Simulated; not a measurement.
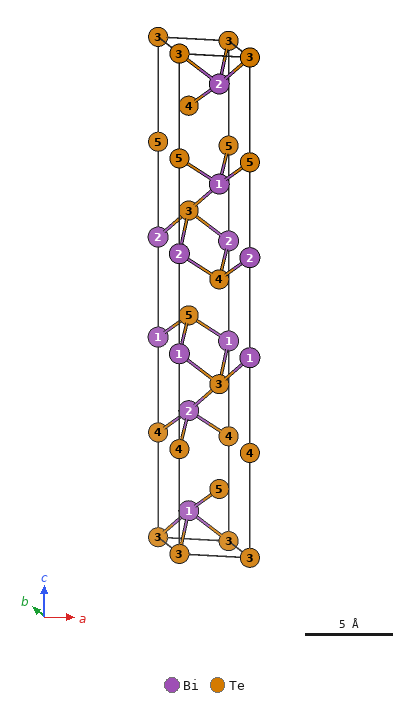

The structure as given in the input (ball-and-stick view of the cell 3 times as large as that of the calculation, set on its symmetry axes, seen slightly off an axis; atoms are numbered from 1 in the order of the input). An atom can appear more than once, as a periodic image.

## Single-point calculation, with input and output: Bi₂Te₃

The run: single-point calculation of Bi₂Te₃ (R-3m, 5 atoms in the cell). Method and program: DFT PBE, scalar-relativistic, plane waves, PAW, no spin polarisation.

The structure derives from an entry of the Crystallography Open Database. It belongs to a series of runs on one base structure; here: strain -0.050 along x and y, -0.025 along z, atoms carried along. Figures and captions count atoms from 1; the log counts them from 0 in places.

The input
```yaml
crystal:
  lattice:
    - [2.0833505305, 1.2028229896, 9.91152825]
    - [-2.0833505305, 1.2028229896, 9.91152825]
    - [0.0, -2.4056459792, 9.91152825]
  atoms:
    - { symbol: Bi, position: [0.4, 0.4, 0.4] }
    - { symbol: Bi, position: [0.6, 0.6, 0.6] }
    - { symbol: Te, position: [0.0, 0.0, 0.0] }
    - { symbol: Te, position: [0.2095, 0.2095, 0.2095] }
    - { symbol: Te, position: [0.7905, 0.7905, 0.7905] }
basis:
  ecutwfc: 420
kpoints:
  mp_grid: { grid: [12, 12, 12] }
hamiltonian:
  xc: pbe
scf:
  occupations: { method: gaussian, width: 0.03 }
output:
  forces: true
  stress: true
  eigenvalues: true
  write_density: true
  write_potential: true
  elf: true
  volumetric_format: npy
```

Machine: 1 thread of Arm Neoverse V2, 24 GiB of memory available, shared host.

Run as:
```bash
dft run input.yaml --threads 1 --pin off --max-ram 2560MiB --backend cpu --events-out ev --progress --plain --runs-dir out
```

Output
```
basis.fft_grid_basis auto: the FFT boxes are laid along the combinations [[1, -1, 0], [0, 1, 0], [0, -1, 1]] of the cell's own vectors, 4.167, 10.199 and 4.167 Å long. The dense box has 30×72×30 points. Along the cell's own vectors, as sized, it would have 72×72×72, 5.76 times as many. Of the 12 symmetry operations that the crystal satisfies within crystal.symmetry.tolerance (time reversal apart; of a slab, those that keep its plane) the dense box along the cell's own vectors carries 12, and the one as laid loses 8 of those. basis.fft_grid_basis: typed keeps the cell's own vectors: state it where this run's energies or levels are differenced outside the engine with another run's, or held beside a run that keeps those vectors. Those combinations have planes normal to reciprocal vector 3, as the cell's own vectors have. Each planar average written beside output.write_density, output.write_potential has a row for each plane of the box: 30. The volumetric files lie along those combinations, not along the cell's own vectors: a cube or XSF file states them, and fields.json those of NumPy files.
Engine: dft, aarch64-unknown-linux-gnu
Pseudopotentials: kind: paw
Pseudopotential: Bi, paw, valence charge 15, recommended cutoff 420 eV (normal), Bi.paw
Pseudopotential: Te, paw, valence charge 16, recommended cutoff 420 eV (normal), Te.paw
Functional definition: PBE
  parameter kappa = 0.804
  parameter beta = 0.06672455060314922
  exchange = pbe_x(kappa = kappa, mu = beta*pi^2/3)
  correlation = pbe_c(beta = beta)
Crystal: 5 atoms, lattice volume = 149.024 Å³
Basis set: ecut = 420 eV, 2859 PW (Γ), FFT grids on a1−a2, a2, −a2+a3, exchange–correlation on 60×144×60 points (8 copies of the dense FFT grid, shifted against one another)
Bands: 47, of which v1, the nominal top of the filled ones, is band 39 counted from 1 (38 counted from 0)
Symmetry: 12 space group operations
Space group: R-3m (ITA 166), of the structure as read, at distance tolerance 5.3e-5 Å
k-points: 189 of 1728
Non-local potential: Bi, projectors of the file, l = 0: 2, l = 1: 2, l = 2: 2, l = 3: 2
Non-local potential: Te, projectors of the file, l = 0: 2, l = 1: 2, l = 2: 2, l = 3: 2
PAW form: soft (Blöchl's): semilocal exchange-correlation on the pseudo side does not see the compensation charge
PAW one-centre angular grid: Bi, 590 points (default); XC on 64 Gauss nodes
PAW one-centre angular grid: Te, 590 points (default); XC on 64 Gauss nodes
Initial density: superposition of atomic densities (neutral atoms: chi_scale 0, normalization atom), corrected by the library's trained network
Initial wavefunctions: pseudopotential atomic-orbital guess
Functional: x = pbe(κ = 0.804, μ = 0.2195149727645171), c = pbe(β = 0.06672455060314922)
SCF iter   1: F=—  HF=-45733.340186 eV  |F-HF|=—  |Δ(HF+E_count)|=         —  Δρ=1.13e-3  dr2=4.53e-3  ethr=1.77e-3  ⟨swp⟩=9.5  Hψ=40166  notcnv=0  defer=32
preconditioner: auto → Resta (q_TF=auto, 2.449 Å⁻¹)  ε∞=4.2  [insulator: Δε(μ)=0.294 eV  Ē_g=8.994 eV  σ=0.030 eV  W_gap=1.00  n_scr=42 (ndim 8)  ℏωp=16.1 eV  f_vac=0.006  D(μ)=0.00/eV (n_scr^D=0)  ε∞_Penn≈4.2]
SCF iter   2: F=—  HF=-45733.337638 eV  |F-HF|=—  |Δ(HF+E_count)|=   2.55e-3  Δρ=6.52e-4  dr2=5.02e-4  ethr=5.81e-6  ⟨swp⟩=2.5  Hψ=18716  notcnv=0  defer=311
SCF iter   3: F=—  HF=-45733.337758 eV  |F-HF|=—  |Δ(HF+E_count)|=   1.20e-4  Δρ=2.88e-4  dr2=9.92e-5  ethr=6.44e-7  ⟨swp⟩=2.3  Hψ=14074  notcnv=0  defer=311
SCF iter   4: F=—  HF=-45733.337845 eV  |F-HF|=—  |Δ(HF+E_count)|=   8.65e-5  Δρ=6.93e-5  dr2=7.60e-6  ethr=1.27e-7  ⟨swp⟩=2.0  Hψ=11144  notcnv=0  defer=311
SCF iter   5: F=—  HF=-45733.337851 eV  |F-HF|=—  |Δ(HF+E_count)|=   6.44e-6  Δρ=1.61e-5  dr2=4.21e-7  ethr=9.75e-9  ⟨swp⟩=2.0  Hψ=13979  notcnv=0  defer=311
SCF iter   6: F=-45733.337852 eV  HF=-45733.337852 eV  |F-HF|=2.40e-8  |Δ(HF+E_count)|=   2.31e-7  Δρ=4.88e-6  dr2=4.43e-8  ethr=1.28e-10  ⟨swp⟩=15.9  Hψ=80835  notcnv=0
SCF 1 converged in 6 iterations: F = -45733.337852 eV  dr2 = 4.43e-8
  greatest PAW one-centre occupation: 0.998 electrons in one spin orbital (limit 2), on the Te atom at site 4 (counted from 0), in its partial waves of l = 2
```

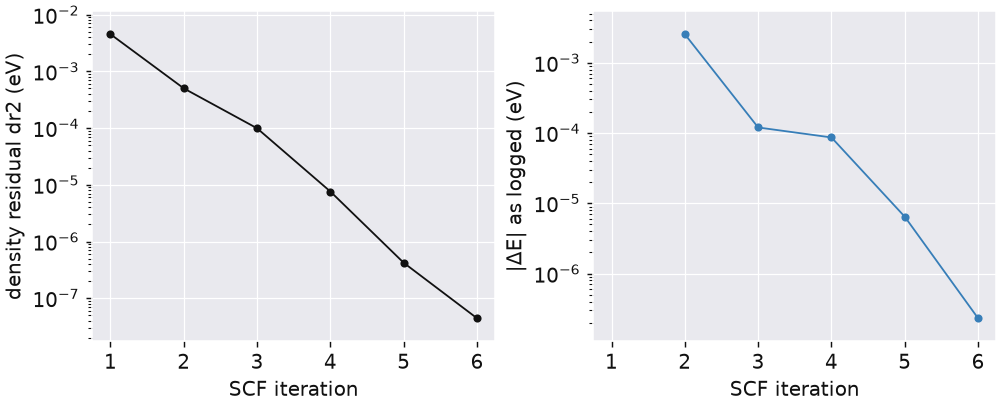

Convergence of the self-consistent field: density residual dr2 and size of the energy change against the SCF iteration. The residual falls at every step.

```
SCF converged after 6 iterations
Free energy (F): -45733.337852 eV
Harris-Foulkes:  -45733.337852 eV  (|F-HF|=2.40e-8)
Internal energy: -45733.337852 eV  (E = F + TS)
E sigma→0 (E₀):  -45733.337852 eV
Fermi energy:    11.803045 eV
--- Per-component energies (eV) ---
  E_band       = -850.312577
  E_kinetic    = 1154.906734
  E_local      = -6345.215225  (includes V_loc(G=0)·N_el)
  E_nonlocal   = 192.527026
  E_hartree    = 3233.465427
  E_xc         = -681.667476
  E_vxc        = -608.912186  (∫ρ·V_xc dr)
  E_paw        = -35312.276476  (= ΣΔE_a)
  E_vpaw       = -1710.543068  (= ΣTr[D̂ρ^β])
  E_aug_tail   = -0.001394  (compensation charges beyond the density's cutoff)
  E_ewald      = -7975.076467
  E_smearing   = -0.000000  (= −TS)
  E_closure    = 0.000000  (closes the sum)
  Σ components = -45733.337852   (vs F -45733.337852, Δ=0.00e0)
--- Forces (eV/Å), atoms counted from 1 ---
  atom   1  Bi     0.00000000     0.00000000    -0.34879798
  atom   2  Bi     0.00000000    -0.00000000     0.34879798
  atom   3  Te     0.00000000     0.00000000    -0.00000000
  atom   4  Te     0.00000000    -0.00000000    -0.84796417
  atom   5  Te     0.00000000     0.00000000     0.84796417
  max |Σ_I F_I| component: 0.00e0 eV/Å
--- Stress (GPa, compression-positive) ---
       11.284081       0.000000       0.000000
        0.000000      11.284081       0.000000
        0.000000       0.000000      10.859297
  P = ⅓ Tr σ = 11.1425 GPa (111.425 kbar)
--- Band table (eV; the first three rows and the last of 189) ---
  k-point 0: bands = ["-25.5528", "-25.5528", "-25.5435", "-25.5406", "-25.5395", "-25.5395", "-25.5383", "-25.5383", "-25.5347", "-25.5347", "-25.4224", "-25.4157", "-25.4157", "-25.3757", "-25.3757", "-11.9411", "-11.9411", "-11.9376", "-11.9376", "-11.9217", "-11.9194", "-11.9135", "-11.9135", "-11.9114", "-11.9114", "-2.9352", "-2.0941", "-0.7475", "2.3765", "2.9587", "8.9155", "9.1346", "9.4903", "9.4903", "9.5369", "9.5369", "10.4658", "10.4658", "11.6632", "11.9428", "12.0886", "12.0886", "13.5222", "13.7107", "13.7107", "15.9083", "16.6850"]
  k-point 1: bands = ["-25.5528", "-25.5527", "-25.5434", "-25.5411", "-25.5395", "-25.5393", "-25.5382", "-25.5381", "-25.5347", "-25.5346", "-25.4223", "-25.4157", "-25.4157", "-25.3757", "-25.3756", "-11.9426", "-11.9400", "-11.9389", "-11.9365", "-11.9208", "-11.9186", "-11.9141", "-11.9132", "-11.9120", "-11.9109", "-2.8622", "-2.0292", "-0.6882", "2.3308", "2.9211", "8.2915", "8.4848", "9.0948", "9.5947", "9.7761", "9.8969", "10.2017", "10.2689", "10.8899", "12.4981", "12.5248", "12.9650", "13.4189", "13.6380", "13.7621", "15.8673", "16.2452"]
  k-point 2: bands = ["-25.5528", "-25.5525", "-25.5428", "-25.5421", "-25.5394", "-25.5392", "-25.5378", "-25.5375", "-25.5347", "-25.5344", "-25.4221", "-25.4159", "-25.4157", "-25.3757", "-25.3751", "-11.9467", "-11.9426", "-11.9374", "-11.9338", "-11.9191", "-11.9167", "-11.9147", "-11.9124", "-11.9117", "-11.9094", "-2.6446", "-1.8385", "-0.5166", "2.1541", "2.7948", "7.5670", "7.6705", "8.4466", "8.6662", "9.3972", "9.9297", "10.2102", "10.3735", "10.8744", "12.6256", "13.0104", "13.0801", "13.6346", "13.7969", "14.8038", "15.2986", "16.2813"]
  k-point 188: bands = ["-25.5528", "-25.5528", "-25.5436", "-25.5406", "-25.5395", "-25.5395", "-25.5383", "-25.5383", "-25.5347", "-25.5347", "-25.4224", "-25.4157", "-25.4157", "-25.3757", "-25.3757", "-11.9411", "-11.9411", "-11.9376", "-11.9376", "-11.9215", "-11.9196", "-11.9136", "-11.9136", "-11.9114", "-11.9114", "-2.7677", "-2.4594", "-0.1562", "1.2322", "3.9621", "7.9026", "9.3619", "9.3619", "9.8622", "9.8622", "10.0433", "10.1361", "10.1361", "11.1688", "12.4169", "12.6348", "12.6348", "13.1767", "13.1767", "13.4344", "15.7962", "16.9203"]
```

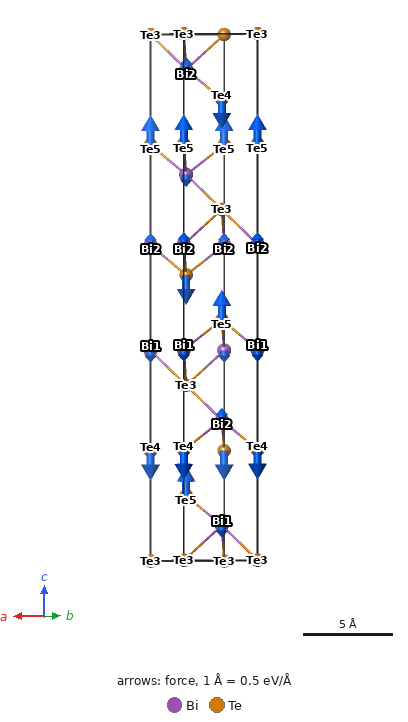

Forces on the atoms as blue arrows (ball-and-stick view of the cell 3 times as large as that of the calculation, set on its symmetry axes, seen at an oblique angle; atoms are numbered from 1 in the order of the input). The largest act on Te4, Te5 (0.85 eV/Å); Bi1, Bi2 (0.35 eV/Å). The geometry is not a stationary point of this energy.

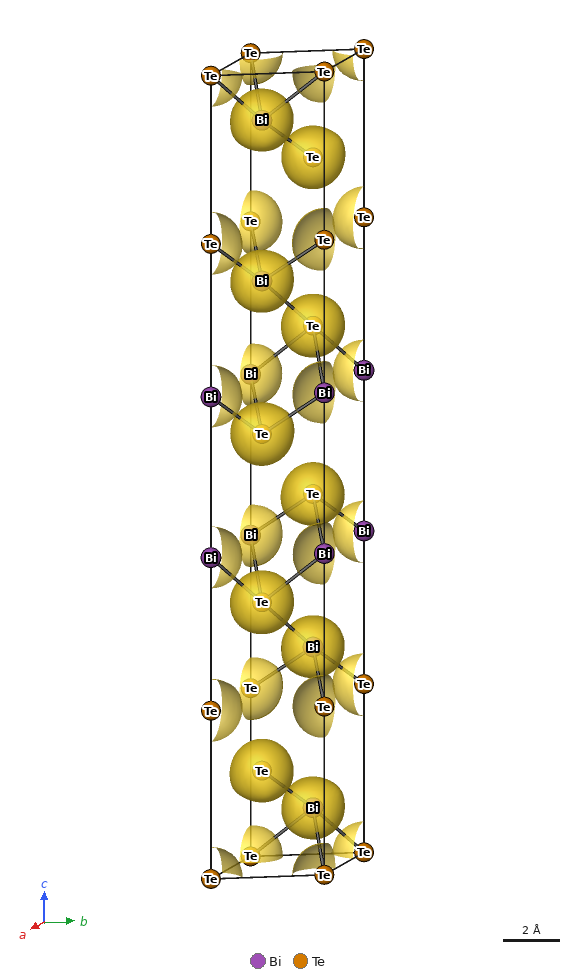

Isosurface of the valence electron density at 0.4 e/Å³ (yellow), seen slightly off an axis. Sticks mark near contacts. The outline is the cell set on symmetry axes. At this value the density breaks into separate islands; it holds about 80 % of the electrons treated as valence (semicore included). It is pinched off along the Bi–Te (2.95 Å) and Bi–Te (3.12 Å) contacts. On the grid the lowest density along these lines, outside the cores, is 0.34 e/Å³ (Bi–Te, 2.95 Å) and 0.25 e/Å³ (Bi–Te, 3.12 Å). The fields are those of the smooth PAW valence density.

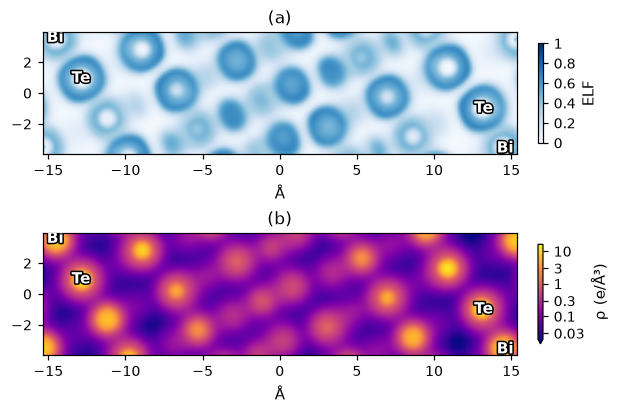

(a) ELF; (b) valence charge density (pseudo) on the (111) plane of the conventional cell. The section cuts through Bi and Te sites. Bi–Te (2.95 Å): ρ is about 0.34 e/Å³ halfway; the ELF peaks at about 0.65 in the valence shell of Te, 1.3 Å from its nucleus, and drops to about 0.35 between the two atoms. Bi–Te (3.12 Å): ρ is about 0.25 e/Å³ halfway; the ELF peaks at about 0.60 in the valence shell of Te, 1.2 Å from its nucleus, and drops to about 0.35 between the two atoms. Away from the nuclei the density in this plane falls to 0.02 e/Å³ at its lowest. The strong features right at Bi lie inside the PAW spheres (semicore, d or f shells) and say nothing about bonding.

Summary

| quantity | value |
| --- | --- |
| outcome | converged |
| space group (tolerance 0.01 Å) | R-3m (166) |
| electrons treated | 78 |
| free energy | −45733.3379 eV |
| Fermi energy | 11.803 eV |
| gap on the k-point mesh | 0.28 eV |
| pressure | 11.14 GPa |
| largest force (length of the vector) | 0.848 eV/Å |
| wall time | 82 s |
| peak memory | 0.99 GiB |

Notes

Spin–orbit coupling is left out, which matters for Bi. The cell is under a pressure of 11.1 GPa at this level, so it is not at its equilibrium volume.
